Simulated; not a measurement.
## a single layer of ScHCl (space group of the slab cell P-3m1): the states at the Fermi level

Input file:

```yaml
crystal:
  lattice:
    - [3.49525337, 0.0, 0.0]
    - [-1.74762668, 3.02697821, 0.0]
    - [0.0, 0.0, 18.7437988]
  atoms:
    - { symbol: Sc, position: [0.33333333, 0.66666667, 0.56693203] }
    - { symbol: Sc, position: [0.66666667, 0.33333333, 0.43306797] }
    - { symbol: H, position: [0.33333333, 0.66666667, 0.46014772] }
    - { symbol: H, position: [0.66666667, 0.33333333, 0.53985228] }
    - { symbol: Cl, position: [0.0, 0.0, 0.34678136] }
    - { symbol: Cl, position: [0.0, 0.0, 0.65321864] }
basis:
  ecutwfc: 420
kpoints:
  mp_grid: { grid: [24, 24, 1] }
hamiltonian:
  xc: pbe
scf:
  occupations: { method: gaussian, width: 0.05 }
output:
  forces: true
  eigenvalues: true
  eigenstates:
    nscf_kmesh: { grid: [54, 54, 1] }
    top_band: c6
    de_dk: true
    localisation: true
checkpoint:
  write: ck
  compress: false
  write_wavefunctions: false
  write_every: 100000
```

Run with:

```sh
dft run input.yaml --threads 2 --pin off --max-ram 5120MiB --backend cpu --events-out ev --progress --plain --runs-dir out
```

All numbers here come from DFT PBE, scalar-relativistic, plane waves, PAW; levels and slopes on a dense k mesh at the converged density. No spin polarisation. k mesh for the levels: 54×54×1. Cell and positions as given, without relaxation. The cell comes from a database of computed structures, not from a measurement.

Part 1: The sheets

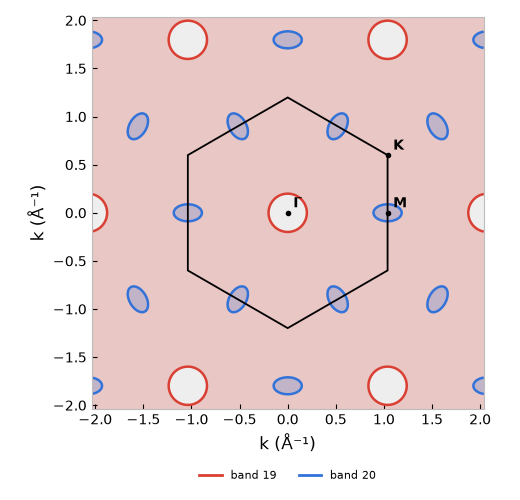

Fermi surface of this layer. Contours mark where each band crosses the level; filled states are shaded.

Describe the Fermi surface sheet by sheet.

Answer. Two bands cross the Fermi level.

Band 19: one hole pocket centred at Γ (3.3 % of the zone).
Band 20: three electron pockets centred at M (each 1.1 % of the zone).

How large is the density of states at the Fermi level?

Answer. The density of states at the Fermi level is 1.7 states/eV per primitive cell.

Part 2: Shifting the Fermi level

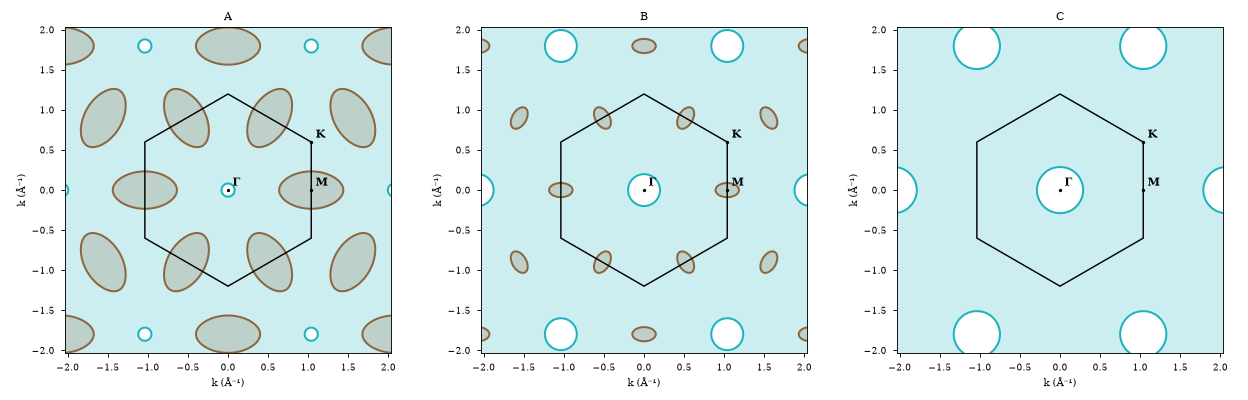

Constant-energy contours of this layer at the Fermi level, 0.25 eV below it and 0.25 eV above it, in shuffled order (rigid bands, one colour a band; states under the level are shaded).

Order the panels by energy.

Answer. C lies 0.25 eV below, B is the Fermi surface and A lies 0.25 eV above: electron regions grow and hole regions shrink with energy.

What does the calculation give for the electrons per cell that each shift takes, and for the density of states?

Answer. Lowering the level removes 0.14 electrons per primitive cell and raising it adds 0.45. The density of states goes from 0.33 through 1.7 to 2.0 states/eV.

Part 3: Cuts and bands

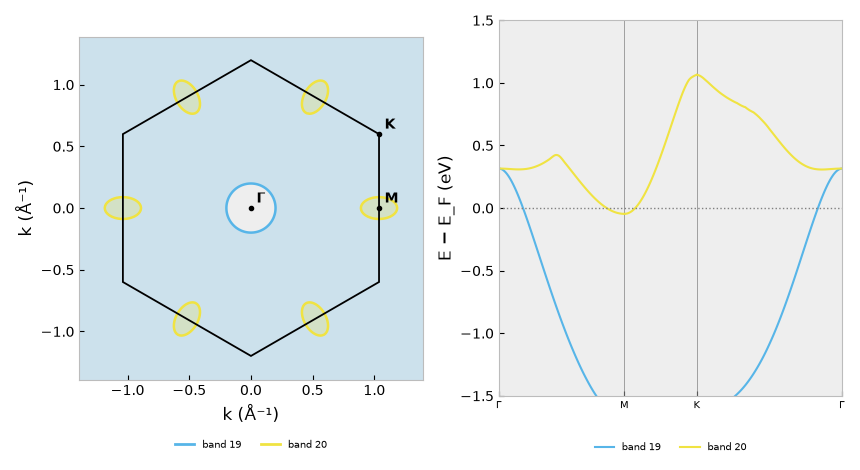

This layer: cut through the Fermi surface in the plane of the sheet, filled states shaded, and the bands that cross the Fermi level.

Give each band's level at the labelled points, in eV from the Fermi level.

Answer.
| band | Γ | K | M |
| --- | --- | --- | --- |
| band 19 | +0.32 | below | below |
| band 20 | +0.32 | +1.06 | −0.05 |

Negative values are filled states; "above" and "below" lie outside the plotted window.

Necks and pockets thinner than about two mesh steps aren't resolved, so separate pockets may in truth be joined.

Time for the whole run: 43 s on 2 threads of Arm Neoverse V2 (shared host), peak memory 0.86 GiB.
